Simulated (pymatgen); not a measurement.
# KIn₅S₈: powder lines when the lattice is scaled

KIn₅S₈ (space group C2/m, No. 12); a = 19.099 Å, b = 3.878 Å, c = 9.303 Å and β = 103.2° (computed by DFT). Kinematic patterns for Fe Kα radiation (1.9373 Å), computed for this cell and for copies with all axes scaled by −2.0 % and +2.0 %.

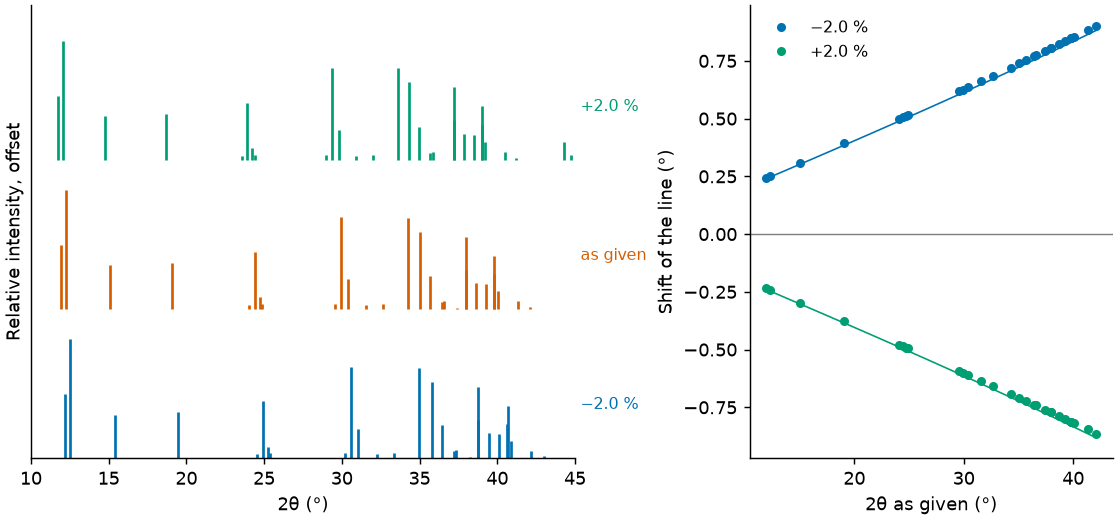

When every axis shrinks by 2.0 %, (200) at 11.96° moves by 0.24° and (511̄) at 42.09° by 0.90°. Differentiating Bragg's law gives Δ(2θ) = −2 tan θ · Δd/d (the curves on the right), so the same strain shifts lines at high angles most. That's why lattice constants are best taken from them. The structure is taken as given: this run doesn't tell whether it is the form that the compound takes at room conditions.

Run times and hardware (pymatgen, X-ray powder pattern, KIn5S8): 3 runs, 1.4 s each, on 1 thread of Arm Neoverse V1, shared host.
